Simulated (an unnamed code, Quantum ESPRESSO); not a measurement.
# Rhodium: heat capacity C_V against temperature, fitted and tested on a withheld row

The database entry behind the starting cell differs from later determinations by our own check (an axis about 0.2 % short against later determinations), so it need not match the best structure at ambient conditions.

System: Rhodium, 1 Rh in the cell, space group Fm-3m. Cell as run: a = 2.710, b = 2.710, c = 2.710 Å, angles 60.0, 60.0, 60.0°, 1 atoms.

Method: DFT PBE, scalar-relativistic, plane waves, PseudoDojo norm-conserving pseudopotentials (Quantum ESPRESSO 7.5). Settings shared by all rows: cutoff 88 Ry, 16×16×16 k-mesh, Marzari-Vanderbilt occupations, smearing width 0.02 Ry, 4×4×4 q-mesh, acoustic sum rule “crystal”, DOS mesh 20×20×20. λ is 0.45 by Gaussian broadening on the dense mesh and 0.39 by the unnamed code's sums without a broadening; neither is converged in the meshes. These are harmonic frequencies at zero temperature: anharmonic shifts and linewidths and thermal expansion are left out.

Harmonic thermodynamic functions per atom, summed over the density of states scaled to three modes an atom; melting is ignored.

Computed values, one withheld:

```tsv
temperature (K)	heat capacity C_V (J/mol-atom/K)
0	0.00
50	5.53
100	15.64
200	22.00
300	23.57
400	?
500	24.44
600	24.59
700	24.68
800	24.74
900	24.79
1000	24.82
```

Q: What heat capacity C_V should the row at temperature = 400 K hold? Fit a suitable law to the other rows.

**Law.** At high temperature the harmonic heat capacity approaches 3R as C_V = 3R (1 − Θ²/20T² + b/T⁴), a parabola in 1/T², with Θ the second-moment Debye temperature. Only rows above 0.85 × 3R are used. In symbols, C_V = c0 + c1 w + c2 w², w = 10⁴/T², with heat capacity C_V in J/mol-atom/K.

**Fit.** Least squares on 8 rows gives c0 = 24.9444, c1 = -12.8454 and c2 = 4.2716.

```tsv
temperature (K)	w	computed	fit	computed − fit
200	0.25	22.00	22.000	0.000
300	0.11111	23.57	23.570	0.000
500	0.04	24.44	24.437	0.003
600	0.027778	24.59	24.591	-0.001
700	0.020408	24.68	24.684	-0.004
800	0.015625	24.74	24.745	-0.005
900	0.012346	24.79	24.786	0.004
1000	0.01	24.82	24.816	0.004
```

The intercept, 24.94, stands against 3R = 24.94 J/(mol K). From the linear term, Θ = √(−20 × 10⁴ c1 / c0) = 321 K.

**Prediction.** At temperature = 400 K, w = 0.0625, so the law predicts 24.158 J/mol-atom/K. The computed value is 24.16 J/mol-atom/K, within one unit of its last digit of the prediction. The row lies between fitted rows, so this is an interpolation. The miss is of the size of the rounding of the printed values.

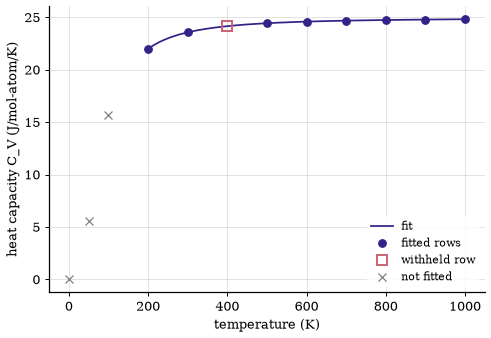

The rows, the fitted law and the withheld row.

Wall times in the study that this comes from, which may hold more runs than are used here (PBE, Rh, 1 atom, k-mesh 16×16×16, cutoff 88 Ry, q-mesh 4×4×4), on shared hosts:

| program | run | hardware | wall time |
| --- | --- | --- | --- |
| Quantum ESPRESSO's ph.x | phonons by linear response | 4 MPI ranks of Arm Neoverse V2 | 43 min |
| Quantum ESPRESSO's matdyn.x | phonon density of states, Eliashberg function | 1 thread of Arm Neoverse V2 | 28 s |

Each time is that of one step. Some steps read the files of earlier runs, which need not all be listed here.

[Host names and launcher messages were left out of these logs when they were recorded.]

[Logs are printed without paths, hosts, clocks, repeated set-up lines and the standing remarks that a program may print on its own settings, such as how far it seeks lower states.]

[Hosts, paths, dates, database ids (printed as entryN), source tags and the programs' standing remarks are cut or masked in the printed files.]
